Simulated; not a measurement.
## STM study: Li2Mg(001) (C2/m bulk, the cell from a database of computed structures, not from a measurement, 12 atomic planes (those closer than 0.6 Å count as one), 12 Å, Li-terminated)

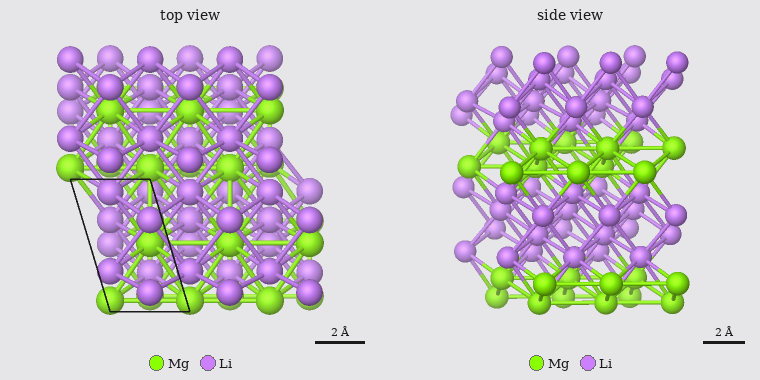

The relaxed structure from above and from the side.

These are results of DFT PBE, scalar-relativistic, plane waves, PAW, not measurements. Cutoff 420 eV, 19 × 11 k-points, Gaussian smearing 0.1 eV, dipole correction. The slab is a cut without reconstruction beyond its cell, at the source's lattice constants, with its lower half held fixed and the rest relaxed. No spin polarisation.

Model: Tersoff–Hamann, s-wave tip, no tip–sample forces. Bias windows are sharp sums over the levels of the k mesh.

```
CELL_PARAMETERS angstrom
3.30974 0.00000 0.00000
-1.65487 5.50019 0.00000
0.00000 0.00000 32.11185
ATOMIC_POSITIONS crystal
Mg 0.84249 0.68499 0.31141
Mg 0.55873 0.11745 0.34591
Li 0.25538 0.51077 0.38361
Li 0.95470 0.90941 0.41477
Li 0.64713 0.29425 0.44999
Li 0.34644 0.69289 0.48115
Mg 0.04205 0.08371 0.51877
Mg 0.75972 0.51887 0.55164
Li 0.45108 0.90184 0.59090
Li 0.15260 0.30558 0.61781
Li 0.84525 0.69222 0.65713
Li 0.57017 0.14523 0.68765
```

## 1. One image

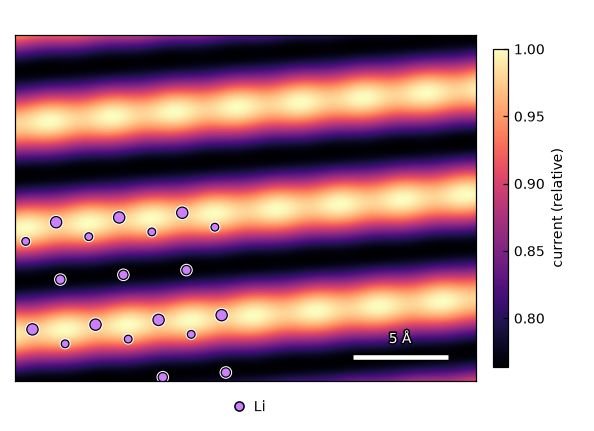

Constant-height image 4.0 Å above the topmost atom of this surface, sample bias −2.00 V. The atoms seen from above are drawn over one corner (deeper ones smaller).

> Assign the bright and dark features to the surface structure.

The brightest spots lie over points 1.6 Å to the side of the top Li atoms; the darkest points are over the Li atoms 1.0 Å below the top plane. The brightest point carries 1.3 times the current of the darkest.

## 2. Approach curves

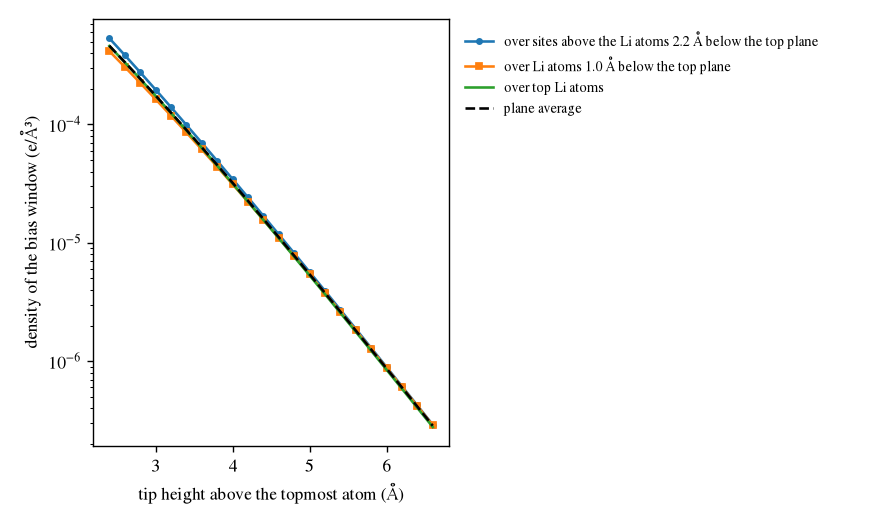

Approach curves over this surface at a sample bias of +0.25 V.

> How fast does the current decay, and what apparent barrier height does that imply?

Near 4 Å the plane average falls as exp(−1.74 z/Å), a factor of 5.7 per ångström, which gives an apparent barrier of 2.9 eV (0.952 eV Å² times the slope squared). The vacuum level lies 3.03 eV above zero bias. The upper edge of the window lies 2.78 eV under it. The curve is still bending at 4 Å, since the potential hasn't yet risen to the vacuum level: further out the slope reaches 1.86 per Å, an apparent barrier of 3.3 eV. That far value is above 2.78 eV. The value exceeds even the 3.03 eV between the vacuum level and the deepest states of the window, so their depth alone doesn't explain it. States away from the zone centre decay faster, since their momentum along the surface adds to the barrier, and that may account for the rest.

## 3. Bias series

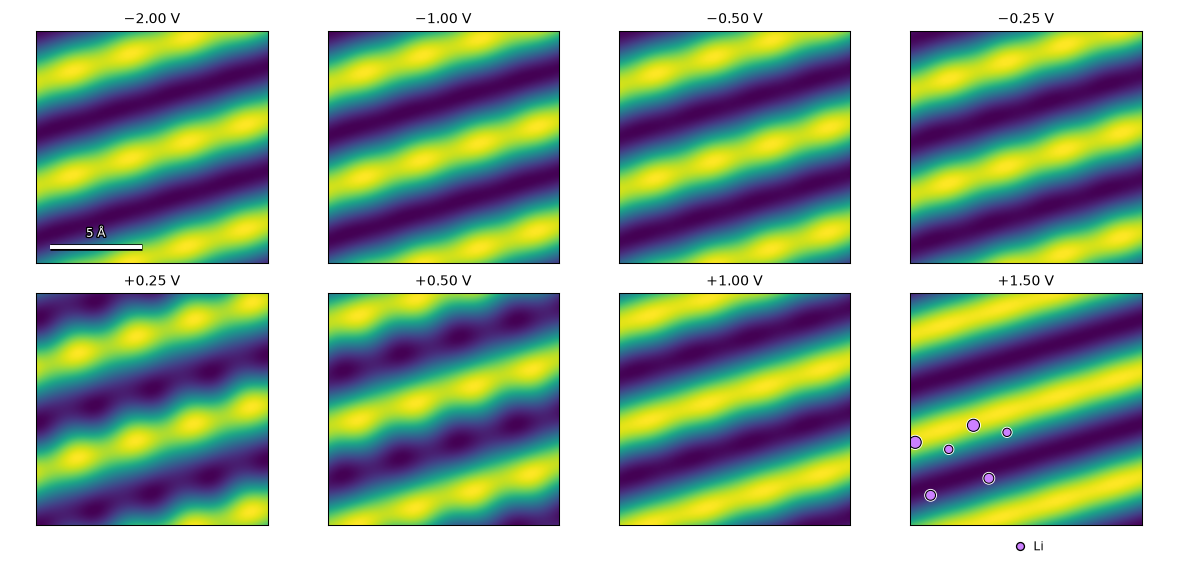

Constant-height images of this surface at 8 sample biases, each on its own colour scale; the last has the atoms seen from above drawn over one corner (deeper ones smaller).

> How do the images change with bias?

| bias | height (Å) | bright/dark | brightest over |
| --- | --- | --- | --- |
| −2.00 V | 4.5 | 1.2 | points 1.6 Å to the side of the top Li atoms |
| −1.00 V | 4.5 | 1.2 | sites above the Li atoms 2.2 Å below the top plane |
| −0.50 V | 4.5 | 1.2 | sites above the Li atoms 2.2 Å below the top plane |
| −0.25 V | 4.5 | 1.1 | sites above the Li atoms 2.2 Å below the top plane |
| +0.25 V | 4.5 | 1.1 | sites above the Li atoms 2.2 Å below the top plane |
| +0.50 V | 4.5 | 1.2 | points 1.8 Å to the side of the top Li atoms |
| +1.00 V | 4.5 | 1.4 | points 1.8 Å to the side of the top Li atoms |
| +1.50 V | 4.5 | 1.9 | points 1.6 Å to the side of the top Li atoms and top Li atoms |

The slab has states at the Fermi level, so this model gives a current down to small biases. Its work function (top face) is 3.03 eV.

The weakest contrasts here depend on the k mesh and on the tip.

Run times: of two timed runs behind this (inputs of 12 atoms), the shorter needed 93 s of wall time and the longer 4 min, on one thread of Intel Xeon 6975P-C (Granite Rapids). For example: PBE relaxation, 93 s. Launch command: `dft run input.yaml --threads 1 --pin off --max-ram 2211MiB --backend cpu --events-out ev --progress --plain --runs-dir out`. The hosts were shared with other jobs. The program was a development build.
